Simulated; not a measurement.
# F2GaH4NSi: a spread of methods and bases

Aim: run F2GaH4NSi under a spread of inputs, and see what each costs and gives.

The runs use an electronic-structure code, Gaussian basis; the settings change from run to run.

### 1 The molecule

An earlier PBE0-D4 in a triple-zeta def2 set relaxation fixed the geometry.

SMILES `[NH2][Ga]([F])[SiH2]F`, 9 atoms, charge 0, spin multiplicity 1.

Atoms are counted from 1 here; the program's logs count them from 0.

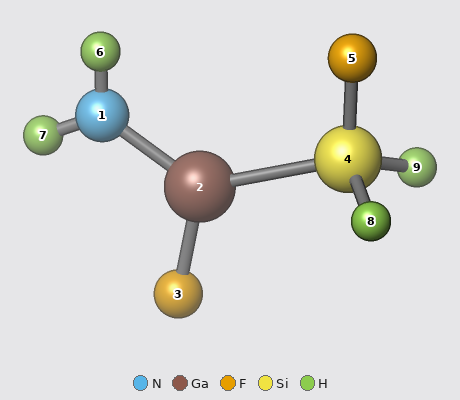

The structure; nitrogen blue, gallium brown, fluorine amber, silicon yellow, hydrogen green; atoms are numbered from 1 in the order of the file.

### 2 wB97M-V/cc-pVTZ-DK

Options: atoms shaken by 0.15 Å, density fitting with def2-universal-jkfit, high accuracy.

in.yaml reads:

```yaml
crystal:
  periodic: [false, false, false]
  atoms:
    - {symbol: N, position_ang: [1.331897, 0.686206, -1.321213]}
    - {symbol: Ga, position_ang: [0.531043, -0.302078, -0.105427]}
    - {symbol: F, position_ang: [1.732487, -2.012524, -0.181899]}
    - {symbol: Si, position_ang: [-1.336872, -0.418581, 1.171044]}
    - {symbol: F, position_ang: [-2.220091, 1.271814, 0.426610]}
    - {symbol: H, position_ang: [1.349738, 1.484171, -1.682128]}
    - {symbol: H, position_ang: [2.289696, 0.748326, -1.742659]}
    - {symbol: H, position_ang: [-2.412874, -0.869990, 0.751297]}
    - {symbol: H, position_ang: [-1.174172, -0.286633, 2.337658]}
basis:
  gaussian: {orbitals: cc-pVTZ-DK, fitting: {mean_field: def2-universal-jkfit}}
hamiltonian: {xc: {name: wB97M-V}}
accuracy: high
output: {forces: true}
```

On the command line:

```console
dft run in.yaml --threads 4 --pin off --events-out ev --progress --plain --max-ram 10444MiB
```

The program printed, cut to the lines that bear on the results:

```text
Functional definition: wB97M-V
  name "wB97M-V"
  cite "Mardirossian & Head-Gordon, J. Chem. Phys. 144, 214110 (2016) doi:10.1063/1.4952647"
  cite "Becke, J. Chem. Phys. 107, 8554 (1997) doi:10.1063/1.475007"
  cite "Vydrov & Van Voorhis, J. Chem. Phys. 133, 244103 (2010) doi:10.1063/1.3521275"
  # Of w^i u^j: cxij and so on, Table III.
[...]
  gx(w, u) = 1 - cx + cx01*u + cx10*w
  gss(w, u) = css00 + css04*u^4 + css10*w + css20*w^2 + css43*w^4*u^3
  gos(w, u) = cos00 + cos10*w + (cos20 + cos21*u)*w^2 + (cos60 + cos61*u)*w^6
[...]
      + integral(e_c_pw_mod_opposite_spin*gos(b97_w_opposite, b97_u_opposite)) + vv10(b, c)
697 factors; integrals over basis functions are off by at most 9.1e-1 eV
697 factors; integrals over basis functions are off by at most 1.0e-6 eV
[...]
mean field -67777.53128366 eV, -2490.7783334139 hartree, gradient 7.5e-8 eV, S^2 0.000000; 0 other end points of the search recorded, 0 dependent functions left out
[...]
reference -67777.53128965 eV, -2490.7783336338 hartree; 37, 37 occupied and 186, 186 virtual orbitals, 697 factors
Total energy: -67777.53128965 eV, -2490.7783336338 hartree
Relativity: scalar
Atom 0 at     1.331897     0.686206    -1.321213 Å, force     2.803235    -6.414473     1.534324 eV/Å
Atom 1 at     0.531043    -0.302078    -0.105427 Å, force     3.141306    -2.961404    -1.143271 eV/Å
Atom 2 at     1.732487    -2.012524    -0.181899 Å, force    -2.112635     2.698649     0.412051 eV/Å
Atom 3 at    -1.336872    -0.418581     1.171044 Å, force     1.512929     5.831176    -9.206183 eV/Å
Atom 4 at    -2.220091     1.271814     0.426610 Å, force     2.282555    -2.757083     1.633898 eV/Å
Atom 5 at     1.349738     1.484171    -1.682128 Å, force    -3.273400     9.675036    -2.750480 eV/Å
Atom 6 at     2.289696     0.748326    -1.742659 Å, force     0.130024    -3.058049     1.333592 eV/Å
Atom 7 at    -2.412874    -0.869990     0.751297 Å, force    -5.970689    -4.055156    -2.264088 eV/Å
Atom 8 at    -1.174172    -0.286633     2.337658 Å, force     1.486673     1.041305    10.450158 eV/Å
Dipole moment:    -0.056886     0.204689     0.337126 e Å
```

Run time: 43 s. Hardware: 4 threads of Arm Neoverse V1, shared host; peak memory 1.1 GiB.

Largest force 11.002 eV/Å, dipole 1.91 D.

### 3 B3LYP5/def2-TZVPD

This run has coordinates scaled by 0.96, a point charge of 0.50 e beside it.

in.yaml reads:

```yaml
crystal:
  periodic: [false, false, false]
  atoms:
    - {symbol: N, position_ang: [1.430169, 0.633481, -1.275065]}
    - {symbol: Ga, position_ang: [0.597226, -0.433440, -0.197561]}
    - {symbol: F, position_ang: [1.400745, -1.917203, -0.031153]}
    - {symbol: Si, position_ang: [-1.351110, -0.149229, 0.993604]}
    - {symbol: F, position_ang: [-1.914978, 1.256731, 0.697528]}
    - {symbol: H, position_ang: [1.131985, 1.523292, -1.498980]}
    - {symbol: H, position_ang: [2.253991, 0.392223, -1.718018]}
    - {symbol: H, position_ang: [-2.337872, -1.106027, 0.615555]}
    - {symbol: H, position_ang: [-1.125007, -0.244277, 2.397865]}
basis:
  gaussian: {orbitals: def2-TZVPD, point_charges: [{charge: 0.50, position_ang: [6.214, -0.261, 0.342]}]}
hamiltonian: {xc: {name: B3LYP5}}
```

The command is unchanged.

The program printed, cut to the lines that bear on the results:

```text
Functional definition: B3LYP5
  name "B3LYP5"
  cite "Stephens, Devlin, Chabalowski & Frisch, J. Phys. Chem. 98, 11623 (1994) doi:10.1021/j100096a001"
  cite "Becke, Phys. Rev. A 38, 3098 (1988) doi:10.1103/PhysRevA.38.3098"
  cite "Lee, Yang & Parr, Phys. Rev. B 37, 785 (1988) doi:10.1103/PhysRevB.37.785"
  cite "Vosko, Wilk & Nusair, Can. J. Phys. 58, 1200 (1980) doi:10.1139/p80-159"
[...]
1485 factors; their error is unknown
[...]
mean field -67245.44346606 eV, -2471.2244667790 hartree, gradient 2.9e-5 eV, S^2 0.000000; 0 other end points of the search recorded, 0 dependent functions left out
reference -67245.44377888 eV, -2471.2244782750 hartree; 37, 37 occupied and 213, 213 virtual orbitals, 1485 factors
Total energy: -67245.44377888 eV, -2471.2244782750 hartree
```

It took 4.6 s on 4 threads of Arm Neoverse V1, shared host; peak memory 0.59 GiB.

### 4 B3LYP5/cc-pVTZ-DK

in.yaml reads:

```yaml
crystal:
  periodic: [false, false, false]
  atoms:
    - {symbol: N, position_ang: [1.489759, 0.659876, -1.328192]}
    - {symbol: Ga, position_ang: [0.622111, -0.451500, -0.205792]}
    - {symbol: F, position_ang: [1.459109, -1.997086, -0.032451]}
    - {symbol: Si, position_ang: [-1.407407, -0.155447, 1.035004]}
    - {symbol: F, position_ang: [-1.994768, 1.309095, 0.726592]}
    - {symbol: H, position_ang: [1.179151, 1.586762, -1.561437]}
    - {symbol: H, position_ang: [2.347908, 0.408566, -1.789602]}
    - {symbol: H, position_ang: [-2.435283, -1.152112, 0.641204]}
    - {symbol: H, position_ang: [-1.171882, -0.254455, 2.497776]}
basis:
  gaussian: {orbitals: cc-pVTZ-DK}
hamiltonian: {xc: {name: B3LYP5}}
```

The command is unchanged.

The program printed, cut to the lines that bear on the results:

```text
Functional definition: B3LYP5
  name "B3LYP5"
  cite "Stephens, Devlin, Chabalowski & Frisch, J. Phys. Chem. 98, 11623 (1994) doi:10.1021/j100096a001"
  cite "Becke, Phys. Rev. A 38, 3098 (1988) doi:10.1103/PhysRevA.38.3098"
  cite "Lee, Yang & Parr, Phys. Rev. B 37, 785 (1988) doi:10.1103/PhysRevB.37.785"
  cite "Vosko, Wilk & Nusair, Can. J. Phys. 58, 1200 (1980) doi:10.1139/p80-159"
[...]
1404 factors; their error is unknown
[...]
mean field -67785.25163451 eV, -2491.0620510745 hartree, gradient 1.7e-5 eV, S^2 0.000000; 0 other end points of the search recorded, 0 dependent functions left out
reference -67785.25190363 eV, -2491.0620609646 hartree; 37, 37 occupied and 186, 186 virtual orbitals, 1404 factors
Total energy: -67785.25190363 eV, -2491.0620609646 hartree
Relativity: scalar
```

Run time: 3 s. Hardware: 4 threads of Arm Neoverse V1, shared host; peak memory 0.46 GiB.

### 5 wPBEh/ANO-RCC-VTZP

Set apart from the defaults: multiplicity 3.

Edit in.yaml of step 4 so:

```diff
@@ -13,3 +13,5 @@
 basis:
-  gaussian: {orbitals: cc-pVTZ-DK}
-hamiltonian: {xc: {name: B3LYP5}}
+  gaussian: {orbitals: ANO-RCC-VTZP}
+magnetization: {spin_polarized: true, initial_magnetization: 2}
+hamiltonian: {xc: {name: wPBEh}}
+output: {forces: true}
```

The command is unchanged.

The program printed, cut to the lines that bear on the results:

```text
Functional definition: wPBEh
  name "wPBEh"
  cite "Heyd, Scuseria & Ernzerhof, J. Chem. Phys. 118, 8207 (2003) doi:10.1063/1.1564060"
  cite "Krukau, Vydrov, Izmaylov & Scuseria, J. Chem. Phys. 125, 224106 (2006) doi:10.1063/1.2404663"
  cite "Heyd & Scuseria, J. Chem. Phys. 120, 7274 (2004) doi:10.1063/1.1668634"
  cite "Ernzerhof & Perdew, J. Chem. Phys. 109, 3313 (1998) doi:10.1063/1.476928"
  cite "Perdew, Burke & Ernzerhof, Phys. Rev. Lett. 77, 3865 (1996) doi:10.1103/PhysRevLett.77.3865"
  parent pbe
[...]
1788 factors; their error is unknown
120 factors; integrals over basis functions are off by at most 1.1e-6 eV
[...]
mean field -67771.00397604 eV, -2490.5384592831 hartree, gradient 2.6e-5 eV, S^2 2.006774; 10 other end points of the search recorded, 0 dependent functions left out
[...]
reference -67771.00405164 eV, -2490.5384620613 hartree; 38, 36 occupied and 185, 187 virtual orbitals, 1788 factors
Total energy: -67771.00405164 eV, -2490.5384620613 hartree
Relativity: scalar
Atom 0 at     1.489759     0.659876    -1.328192 Å, force     0.703971     1.127435    -2.121931 eV/Å
Atom 1 at     0.622111    -0.451500    -0.205792 Å, force    -1.773502    -1.463602     1.772862 eV/Å
Atom 2 at     1.459109    -1.997086    -0.032451 Å, force     0.172672    -0.128681    -0.150222 eV/Å
Atom 3 at    -1.407407    -0.155447     1.035004 Å, force     0.513071     0.066798     0.134951 eV/Å
Atom 4 at    -1.994768     1.309095     0.726592 Å, force     0.012626     0.050454    -0.096416 eV/Å
Atom 5 at     1.179151     1.586762    -1.561437 Å, force     0.023262     0.243548     0.037729 eV/Å
Atom 6 at     2.347908     0.408566    -1.789602 Å, force     0.521865     0.163646     0.376335 eV/Å
Atom 7 at    -2.435283    -1.152112     0.641204 Å, force    -0.065873    -0.065546    -0.066289 eV/Å
Atom 8 at    -1.171882    -0.254455     2.497776 Å, force    -0.108093     0.005948     0.112981 eV/Å
Dipole moment:     0.243581     0.633447    -0.502802 e Å
```

Wall time 60 s (4 threads of Arm Neoverse V1, shared host); peak memory 1.6 GiB.

Largest force 2.904 eV/Å, dipole 4.06 D, ⟨S²⟩ 2.007.

### 6 wB97/ANO-RCC-VTZP

This run has atoms shaken by 0.15 Å, a grid of angular degree 47, finite nuclei, high accuracy.

in.yaml reads:

```yaml
crystal:
  periodic: [false, false, false]
  atoms:
    - {symbol: N, position_ang: [1.484487, 0.490613, -1.314592]}
    - {symbol: Ga, position_ang: [0.377351, -0.746421, -0.164162]}
    - {symbol: F, position_ang: [1.473637, -2.053045, 0.112652]}
    - {symbol: Si, position_ang: [-1.496988, -0.141838, 1.019435]}
    - {symbol: F, position_ang: [-1.770036, 1.636942, 0.617028]}
    - {symbol: H, position_ang: [1.351182, 1.392888, -1.461520]}
    - {symbol: H, position_ang: [2.485538, 0.216949, -1.735029]}
    - {symbol: H, position_ang: [-2.289267, -1.019750, 0.666639]}
    - {symbol: H, position_ang: [-0.919748, -0.361773, 2.523297]}
basis:
  gaussian: {orbitals: ANO-RCC-VTZP, final_grid: {core_spheres: 20, valence_spheres: 16, degree: 47}, nuclear_model: gaussian}
hamiltonian: {xc: {name: wB97}}
accuracy: high
```

The command is unchanged.

The program printed, cut to the lines that bear on the results:

```text
Functional definition: wB97
  name "wB97"
  cite "Chai & Head-Gordon, J. Chem. Phys. 128, 084106 (2008) doi:10.1063/1.2834918"
  cite "Becke, J. Chem. Phys. 107, 8554 (1997) doi:10.1063/1.475007"
[...]
  # The coefficients of nought are those of the uniform gas.
[...]
      + integral(e_c_pw_opposite_spin*poly(b97_u_opposite, 1, cos1, cos2, cos3, cos4))
4187 factors; integrals over basis functions are off by at most 4.3e-9 eV
978 factors; integrals over basis functions are off by at most 1.5e-9 eV
[...]
mean field -67792.74712219 eV, -2491.3375051661 hartree, gradient 3.5e-8 eV, S^2 0.000000; 0 other end points of the search recorded, 0 dependent functions left out
reference -67792.74711953 eV, -2491.3375050685 hartree; 37, 37 occupied and 186, 186 virtual orbitals, 4187 factors
Total energy: -67792.74711953 eV, -2491.3375050685 hartree
Relativity: scalar
```

Run time: 96 s. Hardware: 4 threads of Arm Neoverse V1, shared host; peak memory 1.9 GiB.

(Continued in part 2 of 2.)
